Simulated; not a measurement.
# V_Al (−2) in a 54-atom cell of AlN (F-43m)

One charge state (−2) of a vacancy in AlN (F-43m), run in a cell of 54 host atoms with 1 Al taken out.

Method: plane-wave PAW DFT, r2SCAN; relaxation and single points of a defect supercell at fixed charge in a uniform background.

### Step 1. Set-up

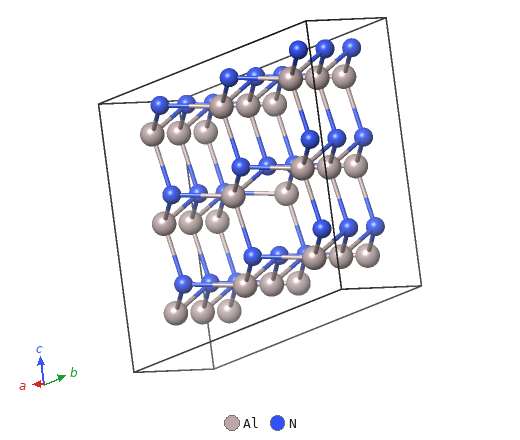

Start, viewed slightly off an axis; aluminium light grey, nitrogen blue.

The cell holds 53 atoms: 26 Al and 27 N. Cell: a = 8.991 Å, b = 8.991 Å, c = 8.991 Å, α = 60.0°, β = 60.0°, γ = 60.0°. It derives from AlN (space group F-43m). Nearest the centre at fractional (0.333, 0.667, 0.667): N30 at 1.84 Å, N18 at 1.84 Å, N35 at 1.84 Å, N34 at 1.84 Å, Al25 at 3.00 Å, Al21 at 3.00 Å, Al17 at 3.00 Å, Al13 at 3.00 Å. The cell carries charge −2.

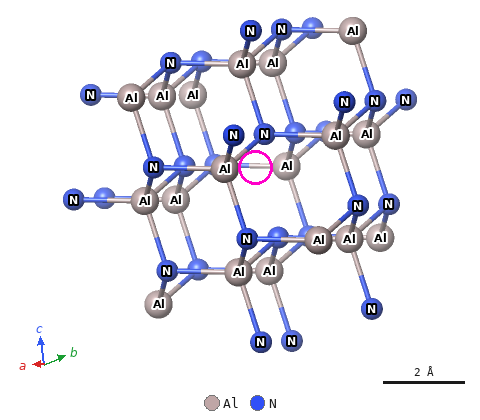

The atoms within 5 Å of the centre. A ring marks the centre wherever it is empty.

Coordinates:

```xyz
53
Lattice="0.0000 6.3576 6.3576 6.3576 0.0000 6.3576 6.3576 6.3576 0.0000" Properties=species:S:1:pos:R:3 pbc="T T T"
Al    0.0000    0.0000    0.0000
N     1.0596    1.0596    1.0596
Al    2.1192    2.1192    0.0000
N     3.1788    3.1788    1.0596
Al    4.2384    4.2384    0.0000
N     5.2980    5.2980    1.0596
Al    2.1192    0.0000    2.1192
N     3.1788    1.0596    3.1788
Al    4.2384    2.1192    2.1192
N     5.2980    3.1788    3.1788
Al    6.3576    4.2384    2.1192
N     7.4172    5.2980    3.1788
Al    4.2384    0.0000    4.2384
N     5.2980    1.0596    5.2980
Al    6.3576    2.1192    4.2384
N     7.4172    3.1788    5.2980
Al    8.4768    4.2384    4.2384
N     9.5363    5.2980    5.2980
Al    0.0000    2.1192    2.1192
N     1.0596    3.1788    3.1788
Al    2.1192    4.2384    2.1192
N     3.1788    5.2980    3.1788
Al    4.2384    6.3576    2.1192
N     5.2980    7.4172    3.1788
Al    2.1192    2.1192    4.2384
N     3.1788    3.1788    5.2980
Al    4.2384    4.2384    4.2384
N     5.2980    5.2980    5.2980
Al    6.3576    6.3576    4.2384
N     7.4172    7.4172    5.2980
Al    4.2384    2.1192    6.3576
N     5.2980    3.1788    7.4172
Al    6.3576    4.2384    6.3576
N     7.4172    5.2980    7.4172
N     9.5363    7.4172    7.4172
Al    0.0000    4.2384    4.2384
N     1.0596    5.2980    5.2980
Al    2.1192    6.3576    4.2384
N     3.1788    7.4172    5.2980
Al    4.2384    8.4768    4.2384
N     5.2980    9.5363    5.2980
Al    2.1192    4.2384    6.3576
N     3.1788    5.2980    7.4172
Al    4.2384    6.3576    6.3576
N     5.2980    7.4172    7.4172
Al    6.3576    8.4768    6.3576
N     7.4172    9.5363    7.4172
Al    4.2384    4.2384    8.4768
N     5.2980    5.2980    9.5363
Al    6.3576    6.3576    8.4768
N     7.4172    7.4172    9.5363
Al    8.4768    8.4768    8.4768
N     9.5363    9.5363    9.5363
```

The host's dielectric constants go in as inputs: 4.64 for the electrons alone, 8.51 with the ions, computed on the host (DFPT, PBEsol, on the r2SCAN cell), and a cell off the functional's own equilibrium shifts the ionic part.

The relaxed host is scaled by −3.0 % along all axes; the dielectric constants are those of the unstrained host.

The cell's shortest repeat is 9.0 Å.

Spin is on, and the cell's moment is fixed at 1 μB.

### Step 2. Geometry, r2SCAN

Each atom starts 0.05 Å or so off its site in a random direction: a symmetric start keeps its symmetry, and would miss off-centre moves and Jahn–Teller distortions. Forces are taken at one point at (¼, ¼, ¼). The cell holds 2 electrons more than the neutral one, with a uniform background that keeps it neutral on the whole. The electron count is odd, so at least one spin is unpaired; this run locks the moment at 1 μB.

The input, qm2_M1.relax/input.yaml:

```yaml
crystal:
  lattice:
    - [0.0, 2.11918806, 2.11918806]
    - [2.11918806, 0.0, 2.11918806]
    - [2.11918806, 2.11918806, 0.0]
  atoms:
    - { symbol: Al, position: [0.0, 0.0, 0.0] }
    - { symbol: "N", position: [0.25, 0.25, 0.25] }
  supercell: [3, 3, 3]
  defects: [{ vacancy: 34 }]
total_charge: -2
basis:
  ecutwfc: 500
  xc_grid: 2
hamiltonian:
  xc: r2scan
  pseudopotentials: { kind: paw, paw: { folder: soft_1 } }
kpoints:
  mp_grid: { grid: [1, 1, 1], shift: [0.25, 0.25, 0.25] }
magnetization:
  spin_polarized: true
  initial_magnetization: 1
  spin_locking: { lock_magnetization: hard }
scf:
  occupations: { method: fixed }
  max_iter: 60
output:
  forces: true
  charged_corrections: { epsilon: 4.64, static_epsilon: 8.51 }
relax:
  f_tol: 0.02
  max_steps: 80
  random_displacement: { amplitude: 0.05, seed: 8858 }
checkpoint:
  write: "../qm2_M1.relax.run"
  compress: false
  write_wavefunctions: true
  write_every: 100000
```

Command:

```bash
$ dft run input.yaml --threads 8 --pin off --max-ram 15073MiB --backend cpu --events-out ev --progress --plain --runs-dir out
```

Numbers of over 12 decimals in the logs are rounded to 6 here.

The program printed:

```text
[... repeated set-up lines and file paths are left out, and long positions are rounded to six places ...]
Warning: This run holds its total moment fixed (magnetization.spin_locking.lock_magnetization: hard) and mixes its density by anderson or broyden (scf.mixing.algorithm, typed or taken by auto). [...]
Engine: dft, aarch64-unknown-linux-gnu
Pseudopotentials: kind: paw
Pseudopotential: Al, paw, valence charge 3, recommended cutoff 500 eV (meta_gga), soft_1/Al.paw
Pseudopotential: N, paw, valence charge 5, recommended cutoff 500 eV (meta_gga), soft_1/N.paw
Functional definition: r2SCAN
  parameter k0 = 0.174
  parameter k1 = 0.065
  parameter a1 = 4.9479
  exchange = r2scan_x(k0 = k0, k1 = k1, a1 = a1)
  correlation = r2scan_c
Crystal: 53 atoms, lattice volume = 513.928 Å³
Basis set: ecut = 500 eV, 13107 PW (Γ), exchange–correlation on 144×144×144 points (8 copies of the dense FFT grid, shifted against one another)
Bands: 161, of which v1, the nominal top of the filled ones, is band 108 counted from 1 (107 counted from 0)
Symmetry: 1 space group operations
k-points: 1
Non-local potential: Al, projectors of the file, l = 0: 2, l = 1: 2, l = 2: 1
Non-local potential: N, projectors of the file, l = 0: 2, l = 1: 2, l = 2: 1
PAW form: soft (Blöchl's): semilocal exchange-correlation on the pseudo side does not see the compensation charge
PAW frozen core: Al, regenerated for the run's functional (the file was generated under x = pbe(κ = 0.804, μ = 0.219515), c = pbe(β = 0.066725))
PAW frozen core: N, regenerated for the run's functional (the file was generated under x = pbe(κ = 0.804, μ = 0.219515), c = pbe(β = 0.066725))
PAW one-centre angular grid: Al, 302 points (default); XC on 160 Gauss nodes
PAW one-centre angular grid: N, 302 points (default); XC on 160 Gauss nodes
Initial density: superposition of atomic densities (chi_scale 0.1, normalization cell, long waves kept (reshape's long-wave potential 0.11 eV rms))
Starting moments: Σ|m| = 1 μB on 53 of 53 sites
Initial wavefunctions: pseudopotential atomic-orbital guess
Functional: x = r2scan, c = r2scan; τ floored in thin density (d = 2e-4 eV/Å³)
SCF iter   1: F=—  HF=-24518.387340 eV  |F-HF|=—  |Δ(HF+E_count)|=         —  Δρ=7.10e-2 (↑7.09e-2 ↓7.10e-2)  dr2=1.20e2  dr2_τ=4.03e0  dr2_m=3.43e-1  M=1.000 μB ∫|m|=1.017 μB  β_m=1.20  ethr=3.10e-3  ⟨swp⟩=5.0  Hψ=1060  notcnv=0  defer=100
preconditioner: auto → Resta (q_TF=auto, 2.359 Å⁻¹)  ε∞=3.3  [insulator: Δε(μ)=0.044 eV  Ē_g=15.881 eV  n_scr=112 (ndim 8)  ℏωp=24.0 eV  f_vac=0.000  ε∞_Penn≈3.3]
spin=Collinear: Resta preconditioning applied to the charge; magnetization (m = ρ↑ − ρ↓) channel mixes plain (no charge-response kernel on spin).
SCF iter   2: F=—  HF=-24496.150248 eV  |F-HF|=—  |Δ(HF+E_count)|=    2.22e1  Δρ=3.80e-2 (↑3.80e-2 ↓3.79e-2)  dr2=3.46e1  dr2_τ=2.72e-1  dr2_m=8.11e-3  M=1.000 μB ∫|m|=1.145 μB  β_m=1.20  ethr=3.10e-3  ⟨swp⟩=3.0  Hψ=570  notcnv=0  defer=101  κ⁻¹=1.0e0(r=1)
SCF iter   3: F=—  HF=-24491.896977 eV  |F-HF|=—  |Δ(HF+E_count)|=    4.25e0  Δρ=2.02e-2 (↑1.84e-2 ↓2.02e-2)  dr2=4.94e0  dr2_τ=5.49e-2  dr2_m=7.31e-2  M=1.000 μB ∫|m|=1.224 μB  β_m=1.20  ethr=3.10e-3  ⟨swp⟩=3.0  Hψ=459  notcnv=0  defer=100  κ⁻¹=7.2e-2(r=2)
SCF iter   4: F=—  HF=-24492.249206 eV  |F-HF|=—  |Δ(HF+E_count)|=   3.52e-1  Δρ=1.32e-2 (↑1.31e-2 ↓1.32e-2)  dr2=1.93e0  dr2_τ=2.84e-2  dr2_m=5.31e-3  M=1.000 μB ∫|m|=1.204 μB  β_m=1.20  ethr=2.30e-3  ⟨swp⟩=2.0  Hψ=507  notcnv=0  defer=102  κ⁻¹=1.3e-2(r=3)
SCF iter   5: F=—  HF=-24492.616073 eV  |F-HF|=—  |Δ(HF+E_count)|=   3.67e-1  Δρ=2.22e-2 (↑4.91e-3 ↓2.22e-2)  dr2=4.28e0  dr2_τ=6.20e-2  dr2_m=5.38e-1  M=1.000 μB ∫|m|=1.310 μB  β_m=1.20  ethr=8.95e-4  ⟨swp⟩=2.0  Hψ=399  notcnv=0  defer=102  κ⁻¹=3.0e-3(r=4)
SCF iter   6: F=—  HF=-24492.615456 eV  |F-HF|=—  |Δ(HF+E_count)|=   6.17e-4  Δρ=2.28e-2 (↑4.85e-3 ↓2.28e-2)  dr2=4.49e0  dr2_τ=6.50e-2  dr2_m=5.77e-1  M=1.000 μB ∫|m|=1.318 μB  β_m=1.20  ethr=8.95e-4  ⟨swp⟩=1.0  Hψ=338  notcnv=0  defer=99  κ⁻¹=1.2e-5(r=5)
SCF iter   7: F=—  HF=-24492.555374 eV  |F-HF|=—  |Δ(HF+E_count)|=   6.01e-2  Δρ=1.72e-2 (↑4.14e-3 ↓1.72e-2)  dr2=2.71e0  dr2_τ=3.52e-2  dr2_m=3.13e-1  M=1.000 μB ∫|m|=1.252 μB  β_m=1.20  ethr=8.95e-4  ⟨swp⟩=2.0  Hψ=396  notcnv=0  defer=99  κ⁻¹=5.0e-6(r=6)
SCF iter   8: F=—  HF=-24492.446174 eV  |F-HF|=—  |Δ(HF+E_count)|=   1.09e-1  Δρ=1.34e-2 (↑3.57e-3 ↓1.34e-2)  dr2=1.60e0  dr2_τ=2.60e-2  dr2_m=2.05e-1  M=1.000 μB ∫|m|=1.217 μB  β_m=1.20  ethr=8.95e-4  ⟨swp⟩=2.0  Hψ=423  notcnv=0  defer=101  κ⁻¹=4.7e-6(r=7)
SCF iter   9: F=—  HF=-24492.587911 eV  |F-HF|=—  |Δ(HF+E_count)|=   1.42e-1  Δρ=1.71e-2 (↑1.92e-3 ↓1.71e-2)  dr2=2.32e0  dr2_τ=3.89e-2  dr2_m=3.54e-1  M=1.000 μB ∫|m|=1.264 μB  β_m=1.20  ethr=7.45e-4  ⟨swp⟩=3.0  Hψ=401  notcnv=0  defer=103  κ⁻¹=4.5e-6(r=8)
SCF iter  10: F=—  HF=-24492.498241 eV  |F-HF|=—  |Δ(HF+E_count)|=   8.97e-2  Δρ=6.94e-3 (↑1.23e-3 ↓6.94e-3)  dr2=3.55e-1  dr2_τ=6.22e-3  dr2_m=6.00e-2  M=1.000 μB ∫|m|=1.188 μB  β_m=1.20  ethr=7.45e-4  ⟨swp⟩=2.0  Hψ=511  notcnv=0  defer=100  κ⁻¹=1.1e-5(r=8)
SCF iter  11: F=—  HF=-24492.503815 eV  |F-HF|=—  |Δ(HF+E_count)|=   5.57e-3  Δρ=7.70e-3 (↑9.91e-4 ↓7.70e-3)  dr2=5.13e-1  dr2_τ=7.12e-3  dr2_m=6.80e-2  M=1.000 μB ∫|m|=1.189 μB  β_m=1.20  ethr=1.65e-4  ⟨swp⟩=3.0  Hψ=401  notcnv=0  defer=103  κ⁻¹=2.3e-5(r=8)
SCF iter  12: F=—  HF=-24492.498161 eV  |F-HF|=—  |Δ(HF+E_count)|=   5.65e-3  Δρ=5.38e-3 (↑8.01e-4 ↓5.38e-3)  dr2=2.23e-1  dr2_τ=3.59e-3  dr2_m=3.52e-2  M=1.000 μB ∫|m|=1.180 μB  β_m=1.20  ethr=1.65e-4  ⟨swp⟩=2.0  Hψ=450  notcnv=0  defer=103  κ⁻¹=2.2e-5(r=8)
SCF iter  13: F=—  HF=-24492.503681 eV  |F-HF|=—  |Δ(HF+E_count)|=   5.52e-3  Δρ=5.23e-3 (↑5.27e-4 ↓5.23e-3)  dr2=2.28e-1  dr2_τ=3.44e-3  dr2_m=3.11e-2  M=1.000 μB ∫|m|=1.188 μB  β_m=1.20  ethr=1.04e-4  ⟨swp⟩=2.0  Hψ=370  notcnv=0  defer=102  κ⁻¹=3.4e-5(r=8)
SCF iter  14: F=—  HF=-24492.502163 eV  |F-HF|=—  |Δ(HF+E_count)|=   1.52e-3  Δρ=2.55e-3 (↑4.29e-4 ↓2.55e-3)  dr2=5.28e-2  dr2_τ=7.67e-4  dr2_m=7.47e-3  M=1.000 μB ∫|m|=1.180 μB  β_m=1.20  ethr=1.04e-4  ⟨swp⟩=2.0  Hψ=229  notcnv=0  defer=96  κ⁻¹=1.1e-4(r=8)
SCF iter  15: F=—  HF=-24492.501988 eV  |F-HF|=—  |Δ(HF+E_count)|=   1.76e-4  Δρ=1.85e-3 (↑2.83e-4 ↓1.85e-3)  dr2=2.93e-2  dr2_τ=4.28e-4  dr2_m=3.88e-3  M=1.000 μB ∫|m|=1.183 μB  β_m=1.20  ethr=2.45e-5  ⟨swp⟩=2.0  Hψ=319  notcnv=0  defer=103  κ⁻¹=3.9e-5(r=8)
SCF iter  16: F=—  HF=-24492.501766 eV  |F-HF|=—  |Δ(HF+E_count)|=   2.21e-4  Δρ=6.26e-4 (↑1.23e-4 ↓6.26e-4)  dr2=3.15e-3  dr2_τ=4.40e-5  dr2_m=4.12e-4  M=1.000 μB ∫|m|=1.183 μB  β_m=1.20  ethr=1.36e-5  ⟨swp⟩=2.5  Hψ=401  notcnv=0  defer=103  κ⁻¹=8.2e-6(r=8)
[...]
SCF iter   4: F=—  HF=-24494.579793 eV  |F-HF|=—  |Δ(HF+E_count)|=   1.78e-4  Δρ=1.16e-4 (↑4.98e-5 ↓1.16e-4)  dr2=1.11e-4  dr2_τ=1.92e-6  dr2_m=1.48e-5  M=1.000 μB ∫|m|=1.174 μB  β_m=1.20  ethr=4.62e-7  ⟨swp⟩=2.5  Hψ=411  notcnv=0  defer=96  κ⁻¹=5.4e-3(r=3)
SCF iter   5: F=—  HF=-24494.579805 eV  |F-HF|=—  |Δ(HF+E_count)|=   1.21e-5  Δρ=3.70e-5 (↑3.12e-5 ↓3.70e-5)  dr2=2.07e-5  dr2_τ=1.93e-7  dr2_m=6.43e-7  M=1.000 μB ∫|m|=1.174 μB  β_m=1.20  ethr=5.17e-8  ⟨swp⟩=2.0  Hψ=394  notcnv=0  defer=96  κ⁻¹=1.3e-3(r=4)
SCF iter   6: F=—  HF=-24494.580116 eV  |F-HF|=—  |Δ(HF+E_count)|=   3.11e-4  Δρ=2.36e-5 (↑1.44e-5 ↓2.36e-5)  dr2=6.36e-6  dr2_τ=7.25e-8  dr2_m=4.34e-7  M=1.000 μB ∫|m|=1.174 μB  β_m=1.20  ethr=9.63e-9  ⟨swp⟩=2.0  Hψ=394  notcnv=0  defer=96  κ⁻¹=9.4e-5(r=5)
SCF iter   7: F=—  HF=-24494.580116 eV  |F-HF|=—  |Δ(HF+E_count)|=   2.26e-7  Δρ=1.21e-5 (↑9.53e-6 ↓1.21e-5)  dr2=2.01e-6  dr2_τ=2.91e-8  dr2_m=1.22e-7  M=1.000 μB ∫|m|=1.174 μB  β_m=1.20  ethr=2.96e-9  ⟨swp⟩=2.0  Hψ=416  notcnv=0  defer=96  κ⁻¹=5.7e-5(r=6)
SCF iter   8: F=—  HF=-24494.580116 eV  |F-HF|=—  |Δ(HF+E_count)|=   1.35e-7  Δρ=4.92e-6 (↑3.88e-6 ↓4.92e-6)  dr2=2.21e-7  dr2_τ=5.28e-9  dr2_m=2.03e-8  M=1.000 μB ∫|m|=1.174 μB  β_m=1.20  ethr=9.35e-10  ⟨swp⟩=2.0  Hψ=394  notcnv=0  defer=96  κ⁻¹=2.4e-5(r=7)
SCF iter   9: F=—  HF=-24494.580116 eV  |F-HF|=—  |Δ(HF+E_count)|=   5.45e-8  Δρ=2.84e-6 (↑2.34e-6 ↓2.84e-6)  dr2=7.14e-8  dr2_τ=8.89e-10  dr2_m=1.68e-9  M=1.000 μB ∫|m|=1.174 μB  β_m=1.20  ethr=4.65e-11  ⟨swp⟩=4.0  Hψ=794  notcnv=0  κ⁻¹=3.1e-6(r=8)
SCF iter  10: F=-24494.580116 eV  HF=-24494.580116 eV  |F-HF|=2.63e-9  |Δ(HF+E_count)|=   3.02e-8  Δρ=1.19e-6 (↑7.72e-7 ↓1.19e-6)  dr2=1.02e-8  dr2_τ=2.35e-10  dr2_m=1.01e-9  M=1.000 μB ∫|m|=1.174 μB  ethr=3.32e-11  ⟨swp⟩=3.0  Hψ=716  notcnv=0
SCF 7 converged in 10 iterations: F = -24494.580116 eV  dr2 = 1.02e-8
relax step   7: F+E_penalty+E_count = -24494.58011594 eV  Δ(F+E_penalty+E_count) = -1.650e-4 eV  max|allowed force component| = 6.181e-3 eV/Å  Δτ_max = 0.0026 Å  (10 SCF iters, accepted)
NSCF: frozen V_eff on 1 k-points
the band table was solved once a step of the walk had ended and its energy, with any forces and stress, was formed, with the checks that follow a solve (1943 applications of the Hamiltonian). They found nothing against the state; [...]
iter 1 solved again at ethr=4.78e-12 eV; its pass at ethr=3.10e-3 eV (dr2=1.03e-8 eV) is discarded
SCF iter   1: F=—  HF=-24494.580116 eV  |F-HF|=—  |Δ(HF+E_count)|=         —  Δρ=1.19e-6 (↑7.72e-7 ↓1.19e-6)  dr2=1.02e-8  dr2_τ=2.35e-10  dr2_m=1.02e-9  M=1.000 μB ∫|m|=1.174 μB  β_m=1.20  ethr=4.78e-12  ⟨swp⟩=1.0  Hψ=900  notcnv=0
SCF iter   2: F=-24494.580116 eV  HF=-24494.580116 eV  |F-HF|=1.20e-9  |Δ(HF+E_count)|=   2.52e-9  Δρ=1.00e-6 (↑6.31e-7 ↓1.00e-6)  dr2=1.00e-8  dr2_τ=9.42e-11  dr2_m=4.24e-10  M=1.000 μB ∫|m|=1.174 μB  ethr=4.74e-12  ⟨swp⟩=3.0  Hψ=549  notcnv=0
SCF 8 converged in 2 iterations: F = -24494.580116 eV  dr2 = 1.00e-8
NSCF: frozen V_eff on 1 k-points
the band table was solved once a step of the walk had ended and its energy, with any forces and stress, was formed, with the checks that follow a solve (1307 applications of the Hamiltonian). They found nothing against the state; [...]
SCF converged after 2 iterations
Stability not checked: this state was not tested for a lower state beside it, because the mixer in use, unlike msr1, does not test its closes by its own steps (another_mixer; see scf.mixing.algorithm and scf.lower_state_search)
Magnetization: 1.0000 μB (108.0000 up, 107.0000 down)
Absolute magnetization: 1.1767 μB (∫|ρ↑−ρ↓|, with the PAW one-centre terms)
Spin contamination: 0.0073 ħ² per cell (⟨S²⟩ above its minimum at these occupations)
Per-site moments (μB) at R_I (Å): [(-9.160129895262856e-6, 0.754271), (-0.000292599, 0.758484), (5.485200505270422e-6, 0.754300), [... 50 left out ...]
Free energy (F): -24494.580116 eV
Harris-Foulkes:  -24494.580116 eV  (|F-HF|=1.20e-9)
Internal energy: -24494.580116 eV  (E = F + TS)
E sigma→0 (E₀):  -24494.580116 eV
Fermi energy:    9.139258 (↑ 8.834864, ↓ 9.139258) eV
--- Per-component energies (eV) ---
  E_band       = 425.897538
  E_kinetic    = 4372.647202
  E_local      = -5577.723565  (includes V_loc(G=0)·N_el)
  E_nonlocal   = 1197.323017
  E_hartree    = 2080.895088
  E_xc         = -2611.817043
  E_vxc        = -3213.892232  (∫ρ·V_xc dr)
  E_paw        = -15881.063363  (= ΣΔE_a)
  E_vpaw       = -684.643138  (= ΣTr[D̂ρ^β])
  E_aug_tail   = -0.000057  (compensation charges beyond the density's cutoff)
  E_vtau       = 170.396142  (kinetic-family band-sum trace: ∫τ·v_τ [+ j·A + Jᵃ·Aᵃ] dr)
  E_ewald      = -8072.480336
  E_core_change = -2.361060  (= ΣΔE_core)
  E_smearing   = -0.000000  (= −TS)
  E_closure    = -0.000000  (closes the sum)
  E_deformation_potential = -36.717657  (in the stress; not in F)
  Σ components = -24494.580116   (vs F -24494.580116, Δ=0.00e0)
--- Forces (eV/Å), atoms counted from 1 ---
  atom   1  Al     0.00038790     0.00121702     0.00054234
  atom   2  N      0.00022513    -0.00225317    -0.00280871
  [... 14 atoms left out ...]
  atom  17  Al     0.00062260     0.00003471    -0.00133176
  atom  18  N     -0.00244305     0.00144243     0.00476199
  [... 2 atoms left out ...]
  atom  21  Al     0.00263201     0.00163093    -0.00213058
  [... 7 atoms left out ...]
  atom  29  Al     0.00212673     0.00205266     0.00128851
  atom  30  N      0.00031918    -0.00001078     0.00055357
  [... 2 atoms left out ...]
  atom  33  Al    -0.00440896    -0.00116816    -0.00446629
  atom  34  N      0.00049725    -0.00108276     0.00132727
  atom  35  N     -0.00335126    -0.00236332    -0.00093991
  [... 10 atoms left out ...]
  atom  46  Al     0.00192164     0.00001851    -0.00278220
  [... 3 atoms left out ...]
  atom  50  Al     0.00096240     0.00610321     0.00158020
  [... 3 atoms left out ...]
  max |Σ_I F_I| component: 9.59e-3 eV/Å
--- Charged-cell corrections in eV (Makov–Payne, q = -2.000 e, ε = 8.510) ---
  F (periodic)     = -24494.580116  (uncorrected; the corrections below are reported, never added to it)
  E_corr1          = +1.220275  (monopole, q²α_M/2εL)
  F Makov-Payne    = -24493.359841  (F + E_corr1; no measured alignment; for a localised charge, not one spread in a band: unchecked)
  no potential alignment in this run, which stands beside a crystal: run the host's input off dft write-host-input, and read the two finished runs by dft place-levels (neither reads a slab, a wire or a sheet, whose cell leaves a vacuum)
--- Band table (eV) ---
  k-point 0 ↑: bands = ["-8.9108", "-8.0994", "-7.6848", "-7.6549", [... 153 left out ...] "19.3494", "19.3931", "19.8651", "20.1269"]
  k-point 0 ↓: bands = ["-8.8863", "-8.0679", "-7.6458", "-7.6402", [... 153 left out ...] "19.4154", "19.4293", "19.9059", "20.1289"]
--- Relaxed structure (7 steps of the walk, 6 accepted, 0 SCFs on fresh bases) ---
  F+E_penalty+E_count = -24494.58011594 eV   max|allowed force component| = 6.181e-3 eV/Å
  atoms:
    - { symbol: Al, position: [0.000868, -0.000998, -0.001784] }
    - { symbol: N, position: [0.082904, 0.084302, 0.082652] }
    [... 14 atoms left out ...]
    - { symbol: Al, position: [0.002687, 0.668509, 0.666661] }
    - { symbol: N, position: [0.071154, 0.752263, 0.754503] }
    [... 2 atoms left out ...]
    - { symbol: Al, position: [0.334523, -0.007702, 0.338305] }
    [... 7 atoms left out ...]
    - { symbol: Al, position: [0.330985, 0.335843, 0.663435] }
    - { symbol: N, position: [0.423207, 0.396261, 0.755727] }
    [... 2 atoms left out ...]
    - { symbol: Al, position: [0.334251, 0.668544, 0.335165] }
    - { symbol: N, position: [0.421949, 0.752227, 0.403828] }
    - { symbol: N, position: [0.420883, 0.752661, 0.753415] }
    [... 10 atoms left out ...]
    - { symbol: Al, position: [0.667684, 0.337641, 0.663000] }
    [... 3 atoms left out ...]
    - { symbol: Al, position: [0.661385, 0.668804, 0.335063] }
    [... 3 atoms left out ...]
```

Run time: 2.6 min. Hardware: 8 threads of Arm Neoverse N1, shared host; peak memory 1.7 GiB.

(Continued in part 2 of 2.)

[Logs are printed without paths, hosts, clocks, repeated set-up lines and the standing remarks that a program may print on its own settings, such as how far it seeks lower states.]

[Hosts, paths, dates, database ids (printed as entryN), source tags and the programs' standing remarks are cut or masked in the printed files.]

[A defect's name tells the site on which it was built; relaxed atoms can leave that site.]

[For some hosts the program warned that the k-mesh of the response run may be too coarse for force constants and the static dielectric constant; such warnings are not shown here.]
